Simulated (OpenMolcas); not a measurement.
# Cr³⁺ among point charges: CASSCF and CASPT2 levels and susceptibility

Aim: the splitting of the states of Cr³⁺ in the field of 6 point charges, its lowest levels with spin-orbit coupling and its magnetic susceptibility.

Method: state-averaged CASSCF and CASPT2, spin-orbit coupling by RASSI with atomic mean-field integrals. Code: OpenMolcas 26.06.

## (1) The atom as given

- Species: Cr³⁺ (chromium, Z = 24, 21 electrons)
- Basis: ANO-RCC-VDZP [5s4p2d1f], 34 functions
- Scalar Hamiltonian: DKH2, point nucleus
- Inactive shells: 1s 2s 2p 3s 3p
- Active space: 3 electrons in 5 orbitals (3d)
- Some configurations of this space: 3d3
- Orbitals: optimised for each spin and parity, averaged over all roots

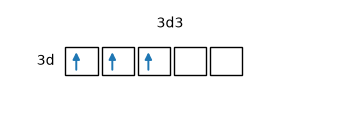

The shells outside the core, filled by Hund's rule for the drawing.

The ion sits among 6 point charges of -1.2 e arranged as a trigonal antiprism (D3d), 1.96 Å from the ion, with a polar angle of 59.1° against the regular 54.74°.

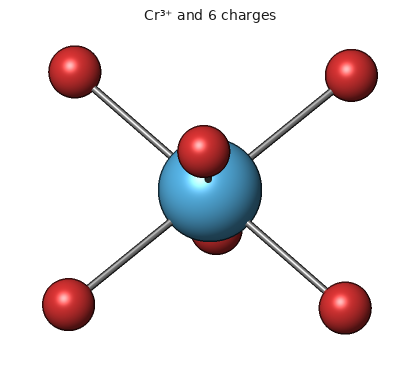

The ion and the point charges (red).

Each step is its own input file, run in one work folder so that later steps find the files of earlier ones. Labels, J, g values, rates, χT and fits are worked out afterwards by a script from the matrices that RASSI stores. The input lists half of the charges; inversion (Group=XYZ) makes the rest.

## (2) Basis and integrals

File a.inp:

```
&GATEWAY
Coord
1

Cr 0.0 0.0 0.0
Basis=ANO-RCC-VDZP
Group=XYZ
NoMove
AngMom=0.0 0.0 0.0
AMFI
XField
3 Angstrom 0
0.000000 1.682061 1.006116 -1.200000
1.456708 -0.841031 1.006116 -1.200000
1.456708 0.841031 -1.006116 -1.200000
&SEWARD
```

Command:

```sh
OMP_NUM_THREADS=1 MOLCAS_MEM=1689 MOLCAS_PROJECT=a pymolcas a.inp > a.log
```

The program printed:

```text
Basis set label: CR.ANO-RCC...5S4P2D1F.

      Electronic valence basis set:
      ------------------
      Associated Effective Charge  24.000000 au
      Associated Actual Charge     24.000000 au
      Nuclear Model: Point charge

      Shell  nPrim  nBasis  Cartesian Spherical Contaminant
         s      21       5        X
         p      15       4        X
         d      10       2                 X
         f       6       1                 X
                  Relativistic Douglas-Kroll-Hess integrals:
                    - DKH order of Hamiltonian: 2
                    - DKH order of Properties : 0
                  Atomic mean-field integrals
```

## (3) Reference wave functions, quartets of even parity, 10 roots

File a.inp:

```
&RASSCF
FileOrb=start.orb
Symmetry=1
Spin=4
nActEl=3 0 0
Inactive=3 6
Ras2=5 0
CIRoot=10 10 1
SDav=10
CIMx=300
Iter=120 100
PrWF=0.3
OrbListing=Nothing
MaxOrb=0
>>> COPY $Project.JobIph JOB001
```

start.orb holds the contracted functions of the basis, ordered by shell, or the orbitals of the step before.

The program printed, cut to the lines that bear on the results:

```text
[...]
      Number of active orbitals                  5
[...]
      Spin quantum number                      1.5
[...]
      Active orbitals                            5   0
[...]
      Number of CSFs                            10
      Number of root(s) required                10
[...]
      Convergence after  8 iterations
[...]
      Natural orbitals and occupation numbers for root  1
      sym 1:   0.005841   0.005841   1.000000   0.994159   0.994159
      Natural orbitals and occupation numbers for root  2
      sym 1:   0.500001   0.499999   1.000000   0.500001   0.499999
      Natural orbitals and occupation numbers for root  3
      sym 1:   1.000000   0.253059   0.253059   0.746941   0.746941
::    RASSCF root number  1 Total energy:  -1053.61242200
::    RASSCF root number  2 Total energy:  -1053.59991927
::    RASSCF root number  3 Total energy:  -1053.59610800
[...]
::    RASSCF root number  7 Total energy:  -1053.58433506
::    RASSCF root number  8 Total energy:  -1053.52302929
::    RASSCF root number  9 Total energy:  -1053.50934569
::    RASSCF root number 10 Total energy:  -1053.50934566
```

## (4) Reference wave functions, doublets of even parity, 40 roots

File a.inp:

```
&RASSCF
FileOrb=start.orb
Symmetry=1
Spin=2
nActEl=3 0 0
Inactive=3 6
Ras2=5 0
CIRoot=40 40 1
SDav=40
CIMx=300
Iter=120 100
PrWF=0.3
OrbListing=Nothing
MaxOrb=0
>>> COPY $Project.JobIph JOB002
```

Command:

```sh
OMP_NUM_THREADS=1 MOLCAS_MEM=1689 MOLCAS_PROJECT=a pymolcas a.inp > a.log
```

The program printed, cut to the lines that bear on the results:

```text
[...]
      Number of active orbitals                  5
[...]
      Spin quantum number                      0.5
[...]
      Active orbitals                            5   0
[...]
      Number of CSFs                            40
      Number of root(s) required                40
[...]
      Convergence after  7 iterations
[...]
      Natural orbitals and occupation numbers for root  1
      sym 1:   1.136910   0.108513   0.149571   0.748697   0.856308
      Natural orbitals and occupation numbers for root  2
      sym 1:   1.138150   0.146250   0.110727   0.845334   0.759538
      Natural orbitals and occupation numbers for root  3
      sym 1:   0.906448   0.158271   0.158271   0.870561   0.906448
::    RASSCF root number  1 Total energy:  -1053.52487184
::    RASSCF root number  2 Total energy:  -1053.52487184
::    RASSCF root number  3 Total energy:  -1053.52283455
[...]
::    RASSCF root number 27 Total energy:  -1053.46453781
::    RASSCF root number 28 Total energy:  -1053.46453778
::    RASSCF root number 29 Total energy:  -1053.41419384
::    RASSCF root number 30 Total energy:  -1053.41238947
```

## (5) RASSI: spin-orbit coupling between the states

File a.inp:

```
&RASSI
NrOfJobIphs=2 10 40
1 2 3 4 5 6 7 8 9 10
1 2 3 4 5 6 7 8 9 10 11 12 13 14 15 16 17 18 19 20 21 22 23 24 25 26 27
28 29 30 31 32 33 34 35 36 37 38 39 40
IphNames
JOB001
JOB002
EJob
SpinOrbit
DIPRint=1.0
SOCoupling=1000.0
Subsets=2
Property=9
'ANGMOM' 1 'ANGMOM' 2 'ANGMOM' 3 'MLTPL  1' 1 'MLTPL  1' 2 'MLTPL  1' 3
'AMFI' 1 'AMFI' 2 'AMFI' 3
SOProperty=3
'ANGMOM' 1 'ANGMOM' 2 'ANGMOM' 3
```

Command:

```sh
OMP_NUM_THREADS=1 MOLCAS_MEM=1689 MOLCAS_PROJECT=a pymolcas a.inp > a.log
```

The program printed:

```text
SPIN-FREE ENERGIES:
  (Shifted by EMIN (a.u.) =      -1053.6124219968)

 SF State       Relative EMIN(au)   Rel lowest level(eV)    D:o, cm**(-1)      L_eff

     1             0.0000000000        0.0000000000              0.0000         3.0
     2             0.0125027270        0.3402165323           2744.0314         3.0
     3             0.0163139926        0.4439263527           3580.5075         3.0
     4             0.0163139944        0.4439264020           3580.5079         3.0
     5             0.0259926676        0.7072965179           5704.7311         3.0
     6             0.0259926704        0.7072965933           5704.7317         3.0
     7             0.0280869378        0.7642845122           6164.3703         3.0
    11             0.0875501526        2.3823610171          19215.0375         4.0
    12             0.0875501540        2.3823610566          19215.0378         4.0
     8             0.0893927029        2.4324993672          19619.4305         1.0
    13             0.0895874474        2.4377986328          19662.1720         4.1
    14             0.0909219590        2.4741125444          19955.0634         4.0
    15             0.0909219638        2.4741126750          19955.0645         4.0
    16             0.0940611801        2.5595351028          20644.0428         4.0
    17             0.0994139579        2.7051916053          21818.8418         4.0
    18             0.1003612641        2.7309691215          22026.7514         3.8
    19             0.1003612685        2.7309692420          22026.7524         3.8
     9             0.1030763057        2.8048491669          22622.6342         1.1
    10             0.1030763341        2.8048499388          22622.6404         1.1
    20             0.1130247963        3.0755613879          24806.0755         3.6
    21             0.1130248030        3.0755615691          24806.0770         3.6
    22             0.1170764286        3.1858119179          25695.3060         4.6
    23             0.1170764408        3.1858122509          25695.3087         4.6
    24             0.1177410262        3.2038965410          25841.1683         4.5
    25             0.1187413331        3.2311162781          26060.7103         4.1
    26             0.1241182258        3.3774289814          27240.8018         3.9
    27             0.1241182325        3.3774291635          27240.8033         3.9
    28             0.1250238664        3.4020727188          27439.5670         4.9
    29             0.1289741017        3.5095640964          28306.5434         3.8
    30             0.1289741112        3.5095643555          28306.5455         3.8
    31             0.1315835835        3.5805717131          28879.2585         2.7
    32             0.1334738927        3.6320096492          29294.1334         4.1
    33             0.1334738950        3.6320097115          29294.1339         4.1
    34             0.1401741265        3.8143322989          30764.6647         3.7
    35             0.1401741446        3.8143327916          30764.6687         3.7
    36             0.1418270143        3.8593096658          31127.4317         2.8
    37             0.1478841902        4.0241338193          32456.8281         3.5
    38             0.1478842121        4.0241344158          32456.8329         3.5
    39             0.1982281611        5.3940630554          43506.0526         3.0
    40             0.2000325294        5.4431624201          43902.0657         3.0
Eigenvalues of complex Hamiltonian:
   -----------------------------------
  (Shifted by EMIN (a.u.) =      -1053.6124219968)

 SO State       Relative EMIN(au)   Rel lowest level(eV)    D:o, cm**(-1)     J-value

     1            -0.0003002234        0.0000000000              0.0000         2.3
     2            -0.0003002234        0.0000000000              0.0000         2.3
     3            -0.0002124498        0.0023884415             19.2641         2.6
     4            -0.0002124498        0.0023884415             19.2641         2.6
     5             0.0123679496        0.3447185475           2780.3426         1.9
     6             0.0123679496        0.3447185475           2780.3426         1.9
     7             0.0124760953        0.3476613421           2804.0778         1.6
     8             0.0124760953        0.3476613421           2804.0778         1.6
     9             0.0159615015        0.4425040769           3569.0361         2.9
    10             0.0159615015        0.4425040769           3569.0361         2.9
    11             0.0160523873        0.4449772044           3588.9832         3.0
    12             0.0160523873        0.4449772044           3588.9832         3.0
    13             0.0161541547        0.4477464360           3611.3186         3.0
    14             0.0161541547        0.4477464360           3611.3186         3.0
    15             0.0163626828        0.4534207766           3657.0852         3.0
    16             0.0163626828        0.4534207766           3657.0852         3.0
    17             0.0252681153        0.6957499394           5611.6017         2.9
    18             0.0252681153        0.6957499394           5611.6017         2.9
    19             0.0256352757        0.7057408822           5692.1841         3.0
    20             0.0256352757        0.7057408822           5692.1841         3.0
    21             0.0259061873        0.7131127627           5751.6423         2.5
    22             0.0259061873        0.7131127627           5751.6423         2.5
    23             0.0267889575        0.7371341651           5945.3880         2.9
    24             0.0267889575        0.7371341651           5945.3880         2.9
    25             0.0284669452        0.7827945360           6313.6637         3.1
    26             0.0284669452        0.7827945360           6313.6637         3.1
    27             0.0288604914        0.7935034732           6400.0371         3.7
    28             0.0288604914        0.7935034732           6400.0371         3.7
    29             0.0868973663        2.3727672917          19137.6588         3.5
    30             0.0868973663        2.3727672917          19137.6588         3.5
    31             0.0876339551        2.3928108944          19299.3214         3.3
    32             0.0876339551        2.3928108944          19299.3214         3.3
    33             0.0891197282        2.4332408415          19625.4109         1.5
    34             0.0891197282        2.4332408415          19625.4109         1.5
    35             0.0892190716        2.4359441113          19647.2143         1.9
    36             0.0892190716        2.4359441113          19647.2143         1.9
    37             0.0895100375        2.4438616977          19711.0739         3.6
    38             0.0895100375        2.4438616977          19711.0739         3.6
    39             0.0906300928        2.4743399548          19956.8976         3.3
    40             0.0906300928        2.4743399548          19956.8976         3.3
    41             0.0912487972        2.4911757581          20092.6875         3.7
Weights of the five most important spin-orbit-free states for each spin-orbit state.

 SO State  Total energy (au)           Spin-free states, spin, and weights
 -------------------------------------------------------------------------------------------------------
    1        -0.000300       1 1.5  0.9804    2 1.5  0.0149    4 1.5  0.0021    3 1.5  0.0021   18 0.5  0.0001
    2        -0.000300       1 1.5  0.9804    2 1.5  0.0149    4 1.5  0.0021    3 1.5  0.0021   18 0.5  0.0001
    3        -0.000212       1 1.5  0.9884    3 1.5  0.0048    4 1.5  0.0048    2 1.5  0.0017   17 0.5  0.0001
    4        -0.000212       1 1.5  0.9884    3 1.5  0.0048    4 1.5  0.0048    2 1.5  0.0017   17 0.5  0.0001
    5         0.012368       2 1.5  0.9790    3 1.5  0.0072    4 1.5  0.0072    6 1.5  0.0018    5 1.5  0.0018
    6         0.012368       2 1.5  0.9790    3 1.5  0.0072    4 1.5  0.0072    6 1.5  0.0018    5 1.5  0.0018
    7         0.012476       2 1.5  0.9712    1 1.5  0.0156    7 1.5  0.0078    5 1.5  0.0015    6 1.5  0.0015
    8         0.012476       2 1.5  0.9712    1 1.5  0.0156    7 1.5  0.0078    5 1.5  0.0015    6 1.5  0.0015
    9         0.015962       3 1.5  0.4766    4 1.5  0.4766    5 1.5  0.0176    6 1.5  0.0176    7 1.5  0.0049
   10         0.015962       3 1.5  0.4766    4 1.5  0.4766    5 1.5  0.0176    6 1.5  0.0176    7 1.5  0.0049
   11         0.016052       4 1.5  0.4882    3 1.5  0.4881    2 1.5  0.0087    6 1.5  0.0041    5 1.5  0.0041
   12         0.016052       4 1.5  0.4882    3 1.5  0.4881    2 1.5  0.0087    6 1.5  0.0041    5 1.5  0.0041
```

These steps: 6.2 s of run time, 1 thread, shared host.

States without spin-orbit coupling:

```csv
state,degeneracy,E (cm-1),free-ion L (%)
4A2,1,0,F (100)
4A1,1,2744,F (100)
4E,2,3581,F (100)
4E,2,5705,F (99)
4A2,1,6164,F (100)
2E,2,19215,G (81)
4A2,1,19619,P (100)
2A2,1,19662,G (76)
2E,2,19955,G (86)
2A1,1,20644,G (100)
2A1,1,21819,G (96)
2E,2,22027,G (89)
4E,2,22623,P (98)
2E,2,24806,H (47)
2E,2,25695,H (79)
2A1,1,25841,H (79)
2A2,1,26061,H (60)
2E,2,27241,H (57)
2A2,1,27440,H (89)
2E,2,28307,H (53)
2A2,1,28879,P (69)
2E,2,29294,H (60)
2E,2,30765,D (47)
2A1,1,31127,D (80)
```

With spin-orbit coupling:

```
E (cm-1)  Degeneracy  Label  2S+1               g
     0.0           2   E3/2     4  0.00 0.00 4.90
    19.3           2   E1/2     4  1.63 3.60 3.60
    2780           2   E1/2     4  2.11 3.67 3.67
    2804           2   E3/2     4  0.00 0.00 6.37
    3569           2   E1/2     4  0.52 0.52 1.99
    3589           2   E1/2     4  0.44 0.44 4.92
    3611           2   E3/2     4  0.00 0.00 2.55
    3657           2   E1/2     4  0.08 0.08 5.28
    5612           2   E1/2     4  0.14 0.14 3.48
    5692           2   E3/2     4  0.00 0.00 0.86
    5752           2   E1/2     4  1.47 1.78 1.78
    5945           2   E1/2     4  2.94 2.94 5.19
    6314           2   E3/2     4  0.00 0.00 6.02
    6400           2   E1/2     4  2.34 5.38 5.38
   19138           2   E3/2     2  0.00 0.00 1.30
   19299           2   E1/2     2  1.61 1.61 2.94
   19625           2   E3/2     4  0.00 0.00 5.94
   19647           2   E1/2     4  1.91 3.64 3.64
   19711           2   E1/2     2  0.10 3.39 3.39
   19957           2   E1/2     2  0.63 1.53 1.53
   20093           2   E3/2     2  0.00 0.00 4.57
   20803           2   E1/2     2  3.30 3.61 3.61
   21806           2   E1/2     2  0.90 0.90 2.53
   22038           2   E1/2     2  2.86 2.86 3.41
```

The table of states holds 24 of 33 computed; the rest, higher up, is left out. Principal g values are given for doublets only; a zero marks a field direction without first-order Zeeman splitting.

Powder χT (cm³ K/mol): 0.84 at 2 K, 0.97 at 5 K, 1.15 at 10 K, 1.32 at 20 K, 1.43 at 50 K, 1.48 at 100 K, 1.52 at 150 K, 1.55 at 200 K, 1.59 at 250 K, 1.62 at 300 K.

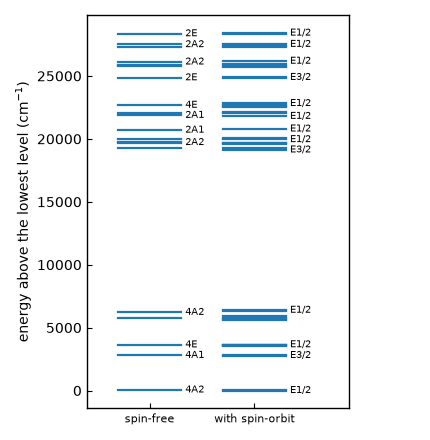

The states in the field without (left) and with (right) spin-orbit coupling.

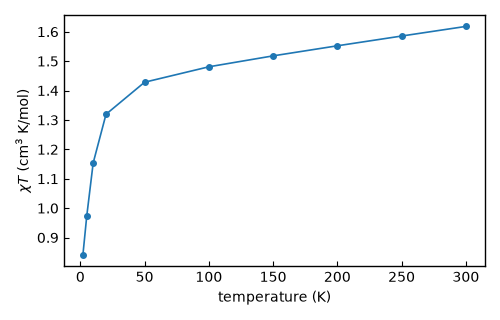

χT against temperature.

Orbitals of the lowest block (energies include the constant potential of the surroundings):

| shell | space | energy (hartree) | mean occupation | ⟨r²⟩ (bohr²) |
| --- | --- | --- | --- | --- |
| 1s | inactive | -221.5779 | 2.000 | 0.00539 |
| 2s | inactive | -26.1652 | 2.000 | 0.100 |
| 2p | inactive | -21.7995 | 6.000 | 0.0824 |
| 3s | inactive | -2.8980 | 2.000 | 0.912 |
| 3p | inactive | -1.5908 | 6.000 | 1.05 |
| 3d | RAS2 |  | 3.000 | 1.54 |

## (6) CASPT2: IPEA 0.25, imaginary shift 0.1 (closed shells correlated: 3s 3p)

File a.inp:

```
>>> COPY JOB001 $Project.JobIph
&CASPT2
Multistate=10 1 2 3 4 5 6 7 8 9 10
NoMult
Frozen=2 3
IPEA=0.25
Imaginary=0.1
MaxIter=60
WThr=0.0 0.3 0.05
PrWF=0.5
NoMix
>>> COPY JOB002 $Project.JobIph
&CASPT2
Multistate=40 1 2 3 4 5 6 7 8 9 10 11 12 13 14 15 16 17 18 19 20 21 22
23 24 25 26 27 28 29 30 31 32 33 34 35 36 37 38 39 40
NoMult
Frozen=2 3
IPEA=0.25
Imaginary=0.1
MaxIter=60
WThr=0.0 0.3 0.05
PrWF=0.5
NoMix
```

The program printed, cut to the lines that bear on the results:

```text
[...]
      Active orbitals                            5   0
[...]
      E2 (Variational):          -0.2564683591
      Total energy:           -1053.8688903559
[...]
::    CASPT2 Root  1     Total energy:  -1053.86889036
::    CASPT2 Root  2     Total energy:  -1053.85892898
[...]
::    CASPT2 Root 27     Total energy:  -1053.72854940
::    CASPT2 Root 28     Total energy:  -1053.72862300
::    CASPT2 Root 29     Total energy:  -1053.69375475
::    CASPT2 Root 30     Total energy:  -1053.69157901
```

This run: 1.8 s of run time, 1 thread, shared host.

SS-CASPT2: lowest energy less the reference's lowest, -0.2565 hartree; reference weights 0.949 to 0.960.

Spin-free states, with their symmetry labels:

```csv
state,degeneracy,E (cm-1),free-ion L (%)
4A2,1,0,F (100)
4A1,1,2186,F (100)
4E,2,3191,F (100)
4E,2,5923,F (99)
4A2,1,6820,F (100)
4A2,1,16558,P (100)
2E,2,16867,G (81)
2A2,1,17391,G (76)
2E,2,17413,G (86)
2A1,1,17864,G (100)
2A1,1,19229,G (96)
2E,2,19263,G (89)
4E,2,19880,P (98)
2E,2,22181,H (47)
2E,2,23277,H (79)
2A1,1,23345,H (79)
2A2,1,23652,H (60)
2E,2,24566,H (57)
2E,2,25636,H (53)
2A2,1,25880,P (69)
2A2,1,26195,H (89)
2E,2,27196,H (60)
2A1,1,27304,D (80)
2E,2,28234,D (47)
```

With spin-orbit coupling:

```csv
E (cm-1),Degeneracy,Label,2S+1,g
0,2,E3/2,4,0.00 0.00 4.65
26,2,E1/2,4,1.54 3.54 3.54
2240,2,E1/2,4,2.27 3.73 3.73
2280,2,E3/2,4,0.00 0.00 6.83
3210,2,E1/2,4,1.15 1.69 1.69
3220,2,E1/2,4,1.69 1.69 4.10
3250,2,E3/2,4,0.00 0.00 2.55
3280,2,E1/2,4,0.14 0.14 5.37
5840,2,E1/2,4,0.05 0.05 3.64
5930,2,E3/2,4,0.00 0.00 0.66
6020,2,E1/2,4,1.35 1.35 2.91
6180,2,E1/2,4,2.29 2.29 6.98
6950,2,E3/2,4,0.00 0.00 6.27
6990,2,E1/2,4,2.15 5.04 5.04
16590,2,E3/2,4,0.00 0.00 5.96
16610,2,E1/2,4,1.99 3.85 3.85
16800,2,E3/2,2,0.00 0.00 1.41
16960,2,E1/2,2,1.47 1.47 2.67
17400,2,E1/2,2,0.65 2.34 2.34
17430,2,E1/2,2,1.09 2.74 2.74
17570,2,E3/2,2,0.00 0.00 4.60
18100,2,E1/2,2,3.71 3.71 3.94
19150,2,E1/2,2,1.83 1.83 3.28
19370,2,E1/2,2,2.69 3.80 3.80
```

Powder χT (cm³ K/mol): 0.74 at 2 K, 0.83 at 5 K, 0.98 at 10 K, 1.17 at 20 K, 1.34 at 50 K, 1.41 at 100 K, 1.45 at 150 K, 1.50 at 200 K, 1.54 at 250 K, 1.57 at 300 K.

## (7) The methods side by side

A. CASSCF
B. SS-CASPT2, IPEA 0.25, imaginary shift 0.1 (closed shells correlated: 3s 3p)

```
method  ground state  first state of that spin (cm-1)  first gap with spin-orbit (cm-1)  χT at 300 K
     A           4A2                         4A1 2744                              19.3         1.62
     B           4A2                         4A1 2186                              26.3         1.57
```

## (8) Outcome

| quantity | value |
| --- | --- |
| method | SS-CASPT2, IPEA 0.25, imaginary shift 0.1 (closed shells correlated: 3s 3p) |
| spin-free ground state | 4A2, 1-fold in its orbital part |
| first state of the same spin within the active space | 4A1 at 2190 cm⁻¹ |
| lowest level | 2-fold E3/2, g = 0.00, 0.00, 4.65 |
| next level | 26.3 cm⁻¹ |
| χT at 300 K | 1.57 cm³ K/mol |
| effective moment at 300 K | 3.55 μB |

Cost by method:

```csv
method,time of its own steps,time with the reference
A. CASSCF,6.2 s,6.2 s
"B. SS-CASPT2, IPEA 0.25, imaginary shift 0.1, +3s 3p",1.8 s,8 s
```

Times are of one thread on a shared host.

What this shows: The spin-free ground state (4A2) comes to 100 % from free-ion F terms and keeps the highest spin of the shell. χT at 300 K is 1.57, against 1.88 cm³ K/mol for the spin alone, so spin-orbit coupling lowers it. CASPT2 does not keep the components of a term degenerate, and the means are used. The field of point charges can differ much from that of real complexes. This is an electrostatic model: the charges have no orbitals.

Cost: of two timed runs behind this, the shorter took 1.8 s of wall time and the longer 6.2 s, on one thread (processor not recorded).
